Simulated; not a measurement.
# SiGeH (quartet): wB97M-V, B2PLYP over vertical spin and charge gaps, def2-QZVPP

How well do these functionals follow the top wave-function level for SiGeH (quartet) over vertical spin and charge gaps?

Method: def2-QZVPP, all electrons in the functionals, frozen cores in the correlation of double hybrids and RPA; program: unnamed code, Gaussian basis.

To be run: wB97M-V, B2PLYP, at charge 0, quartet; charge 0, doublet; charge 0, sextet; charge 1, triplet; charge 1, quintet.

10 further runs of the same task are left out: 10 set aside as unsound or not needed.

## (1) The system

The geometry is a PBE0/def2-TZVP stationary point (not a proven minimum). No spin-orbit coupling is included. The filled d shell of Ge may be among the frozen orbitals whatever the setting's name suggests; the logs give the count.

3 atoms, charge 0, spin multiplicity 4.

Atoms are counted from 1 here; the program's logs count them from 0.

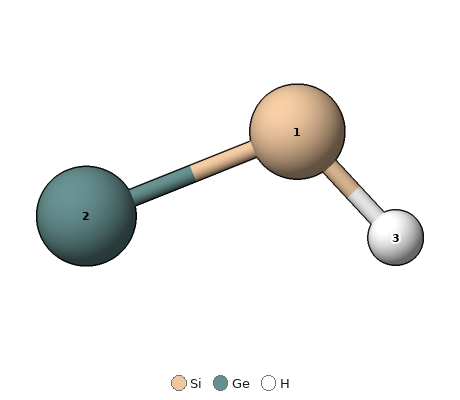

The geometry (silicon light orange, germanium teal, hydrogen white); atoms are numbered from 1 in the order of the file.

Geometry (Å):

```xyz
3
GeHSi
Si    0.0000   -0.1031    1.7001
Ge    0.0000    0.0220   -0.6895
H     0.0000    1.2874    2.3199
```

No dispersion term is added; wB97M-V holds VV10 nonlocal correlation.

The geometry shown and the zero of energy belong to the point charge 0, quartet. The yardstick, RCCSD(T), and other wave-function levels (R restricted, U unrestricted, valence and pair active spaces) come from earlier runs.

## (2) wB97M-V, charge 0, quartet

The input, in.yaml:

```yaml
crystal:
  periodic: [false, false, false]
  atoms:
    - {symbol: Si, position_ang: [0.000000, -0.103104, 1.700052]}
    - {symbol: Ge, position_ang: [0.000000, 0.022000, -0.689498]}
    - {symbol: H, position_ang: [0.000000, 1.287411, 2.319887]}
basis:
  gaussian: {orbitals: "def2-QZVPP.json"}
magnetization: {spin_polarized: true, initial_magnetization: 3}
hamiltonian: {xc: {name: wB97M-V}}
output: {orbitals: {seedname: orbitals}}
```

Command:

```
$ dft run in.yaml --threads 2 --pin off --events-out ev --progress --plain --max-ram 24576MiB --backend cuda --devices 0, --max-vram 18GiB
```

What it wrote:

```text
Functional definition: wB97M-V
  name "wB97M-V"
  cite "Mardirossian & Head-Gordon, J. Chem. Phys. 144, 214110 (2016) doi:10.1063/1.4952647"
  cite "Becke, J. Chem. Phys. 107, 8554 (1997) doi:10.1063/1.475007"
  cite "Vydrov & Van Voorhis, J. Chem. Phys. 133, 244103 (2010) doi:10.1063/1.3521275"
  # Of w^i u^j: cxij and so on, Table III.
  parameter omega = 0.3/bohr
  parameter cx = 0.15
  parameter cx01 = 1.007
  parameter cx10 = 0.259
  parameter css00 = 0.443
  parameter css04 = -1.437
  parameter css10 = -4.535
  parameter css20 = -3.390
  parameter css43 = 4.278
  parameter cos00 = 1.000
  parameter cos10 = 1.358
  parameter cos20 = 2.924
  parameter cos21 = -8.812
  parameter cos60 = -1.390
  parameter cos61 = 9.142
  parameter b = 6.0
  parameter c = 0.01
  gx(w, u) = 1 - cx + cx01*u + cx10*w
  gss(w, u) = css00 + css04*u^4 + css10*w + css20*w^2 + css43*w^4*u^3
  gos(w, u) = cos00 + cos10*w + (cos20 + cos21*u)*w^2 + (cos60 + cos61*u)*w^6
  exchange = spin_sum(e_x_unif_sr(omega)*gx(b97_w, b97_u_x)) + cx*exact_x_sr(omega) + exact_x_lr(omega)
  correlation = spin_sum(e_c_pw_mod_same_spin*gss(b97_w, b97_u_same))
      + integral(e_c_pw_mod_opposite_spin*gos(b97_w_opposite, b97_u_opposite)) + vv10(b, c)
955 factors; their error is unknown
174 factors; integrals over basis functions are off by at most 4.8e-5 eV
mean field evaluation 1: about -64406.0099 eV, gradient 9.0e0 eV
mean field evaluation 2: about -64406.3223 eV, gradient 7.5e0 eV
mean field evaluation 4: about -64406.4402 eV, gradient 4.9e-1 eV
mean field evaluation 8: about -64406.5314 eV, gradient 5.3e-2 eV
mean field evaluation 16: about -64406.5317 eV, gradient 6.4e-4 eV
mean field -64406.53174540 eV, -2366.8963853282 hartree, gradient 4.8e-5 eV, S^2 3.756500; 3 other end points of the search recorded, 0 dependent functions left out
reference -64406.53178429 eV, -2366.8963867574 hartree; 25, 22 occupied and 164, 167 virtual orbitals, 955 factors
Total energy: -64406.53178429 eV, -2366.8963867574 hartree
```

Wall time 12 s (1 × H100 (card shared with other runs) with 2 threads of AMD EPYC 7R13, shared host); peak host memory 0.89 GiB.

From the report: ⟨S²⟩ of the determinant 3.757 (pure quartet: 3.75).

## (3) wB97M-V, charge 0, doublet

Changes to in.yaml since step 2:

```diff
@@ -8,3 +8,3 @@
   gaussian: {orbitals: "def2-QZVPP.json"}
-magnetization: {spin_polarized: true, initial_magnetization: 3}
+magnetization: {spin_polarized: true, initial_magnetization: 1}
 hamiltonian: {xc: {name: wB97M-V}}
```

Same command.

What it wrote:

```text
Functional definition: wB97M-V
  name "wB97M-V"
  cite "Mardirossian & Head-Gordon, J. Chem. Phys. 144, 214110 (2016) doi:10.1063/1.4952647"
  cite "Becke, J. Chem. Phys. 107, 8554 (1997) doi:10.1063/1.475007"
  cite "Vydrov & Van Voorhis, J. Chem. Phys. 133, 244103 (2010) doi:10.1063/1.3521275"
  # Of w^i u^j: cxij and so on, Table III.
  parameter omega = 0.3/bohr
  parameter cx = 0.15
  parameter cx01 = 1.007
  parameter cx10 = 0.259
  parameter css00 = 0.443
  parameter css04 = -1.437
  parameter css10 = -4.535
  parameter css20 = -3.390
  parameter css43 = 4.278
  parameter cos00 = 1.000
  parameter cos10 = 1.358
  parameter cos20 = 2.924
  parameter cos21 = -8.812
  parameter cos60 = -1.390
  parameter cos61 = 9.142
  parameter b = 6.0
  parameter c = 0.01
  gx(w, u) = 1 - cx + cx01*u + cx10*w
  gss(w, u) = css00 + css04*u^4 + css10*w + css20*w^2 + css43*w^4*u^3
  gos(w, u) = cos00 + cos10*w + (cos20 + cos21*u)*w^2 + (cos60 + cos61*u)*w^6
  exchange = spin_sum(e_x_unif_sr(omega)*gx(b97_w, b97_u_x)) + cx*exact_x_sr(omega) + exact_x_lr(omega)
  correlation = spin_sum(e_c_pw_mod_same_spin*gss(b97_w, b97_u_same))
      + integral(e_c_pw_mod_opposite_spin*gos(b97_w_opposite, b97_u_opposite)) + vv10(b, c)
955 factors; their error is unknown
174 factors; integrals over basis functions are off by at most 4.8e-5 eV
mean field evaluation 1: about -64405.7260 eV, gradient 1.2e1 eV
mean field evaluation 2: about -64405.6685 eV, gradient 1.5e1 eV
mean field evaluation 4: about -64406.6654 eV, gradient 8.1e-1 eV
mean field evaluation 8: about -64406.6935 eV, gradient 1.3e-1 eV
mean field evaluation 16: about -64406.7855 eV, gradient 4.5e-2 eV
mean field evaluation 32: about -64406.7865 eV, gradient 2.7e-4 eV
mean field evaluation 64: about -64406.9303 eV, gradient 3.1e0 eV
mean field -64407.07695487 eV, -2366.9164214067 hartree, gradient 4.8e-6 eV, S^2 0.762368; 6 other end points of the search recorded, 0 dependent functions left out
reference -64407.07699443 eV, -2366.9164228606 hartree; 24, 23 occupied and 165, 166 virtual orbitals, 955 factors
Total energy: -64407.07699443 eV, -2366.9164228606 hartree
```

Run time: 8.5 s. Hardware: 1 × H100 (card shared with other runs) with 2 threads of AMD EPYC 7R13, shared host; peak host memory 0.92 GiB.

From the report: ⟨S²⟩ of the determinant 0.762 (pure doublet: 0.75).

From charge 0, quartet: -0.545 eV.

## (4) wB97M-V, charge 0, sextet

Changes to in.yaml since step 3:

```diff
@@ -8,3 +8,3 @@
   gaussian: {orbitals: "def2-QZVPP.json"}
-magnetization: {spin_polarized: true, initial_magnetization: 1}
+magnetization: {spin_polarized: true, initial_magnetization: 5}
 hamiltonian: {xc: {name: wB97M-V}}
```

Launched as before.

What it wrote:

```text
Functional definition: wB97M-V
  name "wB97M-V"
  cite "Mardirossian & Head-Gordon, J. Chem. Phys. 144, 214110 (2016) doi:10.1063/1.4952647"
  cite "Becke, J. Chem. Phys. 107, 8554 (1997) doi:10.1063/1.475007"
  cite "Vydrov & Van Voorhis, J. Chem. Phys. 133, 244103 (2010) doi:10.1063/1.3521275"
  # Of w^i u^j: cxij and so on, Table III.
  parameter omega = 0.3/bohr
  parameter cx = 0.15
  parameter cx01 = 1.007
  parameter cx10 = 0.259
  parameter css00 = 0.443
  parameter css04 = -1.437
  parameter css10 = -4.535
  parameter css20 = -3.390
  parameter css43 = 4.278
  parameter cos00 = 1.000
  parameter cos10 = 1.358
  parameter cos20 = 2.924
  parameter cos21 = -8.812
  parameter cos60 = -1.390
  parameter cos61 = 9.142
  parameter b = 6.0
  parameter c = 0.01
  gx(w, u) = 1 - cx + cx01*u + cx10*w
  gss(w, u) = css00 + css04*u^4 + css10*w + css20*w^2 + css43*w^4*u^3
  gos(w, u) = cos00 + cos10*w + (cos20 + cos21*u)*w^2 + (cos60 + cos61*u)*w^6
  exchange = spin_sum(e_x_unif_sr(omega)*gx(b97_w, b97_u_x)) + cx*exact_x_sr(omega) + exact_x_lr(omega)
  correlation = spin_sum(e_c_pw_mod_same_spin*gss(b97_w, b97_u_same))
      + integral(e_c_pw_mod_opposite_spin*gos(b97_w_opposite, b97_u_opposite)) + vv10(b, c)
955 factors; their error is unknown
174 factors; integrals over basis functions are off by at most 4.8e-5 eV
mean field evaluation 1: about -64403.0291 eV, gradient 8.4e0 eV
mean field evaluation 2: about -64403.3228 eV, gradient 5.5e0 eV
mean field evaluation 4: about -64403.3981 eV, gradient 6.0e-1 eV
mean field evaluation 8: about -64403.4102 eV, gradient 5.9e-2 eV
mean field evaluation 16: about -64403.4951 eV, gradient 4.5e-4 eV
mean field -64403.49509733 eV, -2366.7847905700 hartree, gradient 5.0e-5 eV, S^2 8.753908; 0 other end points of the search recorded, 0 dependent functions left out
reference -64403.49513484 eV, -2366.7847919485 hartree; 26, 21 occupied and 163, 168 virtual orbitals, 955 factors
Total energy: -64403.49513484 eV, -2366.7847919485 hartree
```

Run time: 8.5 s. Hardware: 1 × H100 (card shared with other runs) with 2 threads of AMD EPYC 7R13, shared host; peak host memory 0.89 GiB.

From the report: ⟨S²⟩ of the determinant 8.754 (pure sextet: 8.75).

From charge 0, quartet: +3.037 eV.

## (5) wB97M-V, charge 1, triplet

Changes to in.yaml since step 4:

```diff
@@ -8,3 +8,4 @@
   gaussian: {orbitals: "def2-QZVPP.json"}
-magnetization: {spin_polarized: true, initial_magnetization: 5}
+total_charge: 1
+magnetization: {spin_polarized: true, initial_magnetization: 2}
 hamiltonian: {xc: {name: wB97M-V}}
```

Launched as before.

What it wrote:

```text
Functional definition: wB97M-V
  name "wB97M-V"
  cite "Mardirossian & Head-Gordon, J. Chem. Phys. 144, 214110 (2016) doi:10.1063/1.4952647"
  cite "Becke, J. Chem. Phys. 107, 8554 (1997) doi:10.1063/1.475007"
  cite "Vydrov & Van Voorhis, J. Chem. Phys. 133, 244103 (2010) doi:10.1063/1.3521275"
  # Of w^i u^j: cxij and so on, Table III.
  parameter omega = 0.3/bohr
  parameter cx = 0.15
  parameter cx01 = 1.007
  parameter cx10 = 0.259
  parameter css00 = 0.443
  parameter css04 = -1.437
  parameter css10 = -4.535
  parameter css20 = -3.390
  parameter css43 = 4.278
  parameter cos00 = 1.000
  parameter cos10 = 1.358
  parameter cos20 = 2.924
  parameter cos21 = -8.812
  parameter cos60 = -1.390
  parameter cos61 = 9.142
  parameter b = 6.0
  parameter c = 0.01
  gx(w, u) = 1 - cx + cx01*u + cx10*w
  gss(w, u) = css00 + css04*u^4 + css10*w + css20*w^2 + css43*w^4*u^3
  gos(w, u) = cos00 + cos10*w + (cos20 + cos21*u)*w^2 + (cos60 + cos61*u)*w^6
  exchange = spin_sum(e_x_unif_sr(omega)*gx(b97_w, b97_u_x)) + cx*exact_x_sr(omega) + exact_x_lr(omega)
  correlation = spin_sum(e_c_pw_mod_same_spin*gss(b97_w, b97_u_same))
      + integral(e_c_pw_mod_opposite_spin*gos(b97_w_opposite, b97_u_opposite)) + vv10(b, c)
955 factors; their error is unknown
174 factors; integrals over basis functions are off by at most 4.8e-5 eV
mean field evaluation 1: about -64398.0796 eV, gradient 1.3e1 eV
mean field evaluation 2: about -64398.7306 eV, gradient 1.2e1 eV
mean field evaluation 4: about -64399.3516 eV, gradient 1.0e0 eV
mean field evaluation 8: about -64399.3786 eV, gradient 1.5e-1 eV
mean field evaluation 16: about -64399.4657 eV, gradient 3.0e-3 eV
mean field evaluation 32: about -64399.3654 eV, gradient 1.9e0 eV
mean field -64399.46573929 eV, -2366.6367143931 hartree, gradient 2.9e-5 eV, S^2 2.019981; 5 other end points of the search recorded, 0 dependent functions left out
reference -64399.46578444 eV, -2366.6367160524 hartree; 24, 22 occupied and 165, 167 virtual orbitals, 955 factors
Total energy: -64399.46578444 eV, -2366.6367160524 hartree
```

Wall time 8.5 s (1 × H100 (card shared with other runs) with 2 threads of AMD EPYC 7R13, shared host); peak host memory 0.9 GiB.

From the report: ⟨S²⟩ of the determinant 2.020 (pure triplet: 2.00).

From charge 0, quartet: +7.066 eV.

## (6) wB97M-V, charge 1, quintet

Changes to in.yaml since step 5:

```diff
@@ -9,3 +9,3 @@
 total_charge: 1
-magnetization: {spin_polarized: true, initial_magnetization: 2}
+magnetization: {spin_polarized: true, initial_magnetization: 4}
 hamiltonian: {xc: {name: wB97M-V}}
```

Same command.

What it wrote:

```text
Functional definition: wB97M-V
  name "wB97M-V"
  cite "Mardirossian & Head-Gordon, J. Chem. Phys. 144, 214110 (2016) doi:10.1063/1.4952647"
  cite "Becke, J. Chem. Phys. 107, 8554 (1997) doi:10.1063/1.475007"
  cite "Vydrov & Van Voorhis, J. Chem. Phys. 133, 244103 (2010) doi:10.1063/1.3521275"
  # Of w^i u^j: cxij and so on, Table III.
  parameter omega = 0.3/bohr
  parameter cx = 0.15
  parameter cx01 = 1.007
  parameter cx10 = 0.259
  parameter css00 = 0.443
  parameter css04 = -1.437
  parameter css10 = -4.535
  parameter css20 = -3.390
  parameter css43 = 4.278
  parameter cos00 = 1.000
  parameter cos10 = 1.358
  parameter cos20 = 2.924
  parameter cos21 = -8.812
  parameter cos60 = -1.390
  parameter cos61 = 9.142
  parameter b = 6.0
  parameter c = 0.01
  gx(w, u) = 1 - cx + cx01*u + cx10*w
  gss(w, u) = css00 + css04*u^4 + css10*w + css20*w^2 + css43*w^4*u^3
  gos(w, u) = cos00 + cos10*w + (cos20 + cos21*u)*w^2 + (cos60 + cos61*u)*w^6
  exchange = spin_sum(e_x_unif_sr(omega)*gx(b97_w, b97_u_x)) + cx*exact_x_sr(omega) + exact_x_lr(omega)
  correlation = spin_sum(e_c_pw_mod_same_spin*gss(b97_w, b97_u_same))
      + integral(e_c_pw_mod_opposite_spin*gos(b97_w_opposite, b97_u_opposite)) + vv10(b, c)
955 factors; their error is unknown
174 factors; integrals over basis functions are off by at most 4.8e-5 eV
mean field evaluation 1: about -64396.3432 eV, gradient 1.1e1 eV
mean field evaluation 2: about -64396.7979 eV, gradient 6.9e0 eV
mean field evaluation 4: about -64396.9498 eV, gradient 9.8e-1 eV
mean field evaluation 8: about -64396.9607 eV, gradient 6.9e-2 eV
mean field evaluation 16: about -64397.0458 eV, gradient 9.1e-4 eV
mean field -64397.04576328 eV, -2366.5477819150 hartree, gradient 3.3e-5 eV, S^2 6.005547; 1 other end points of the search recorded, 0 dependent functions left out
reference -64397.04580632 eV, -2366.5477834967 hartree; 25, 21 occupied and 164, 168 virtual orbitals, 955 factors
Total energy: -64397.04580632 eV, -2366.5477834967 hartree
```

Run time: 9.5 s. Hardware: 1 × H100 (card shared with other runs) with 2 threads of AMD EPYC 7R13, shared host; peak host memory 0.9 GiB.

From the report: ⟨S²⟩ of the determinant 6.006 (pure quintet: 6.00).

From charge 0, quartet: +9.486 eV.

(Part 1 of 2 ends here.)
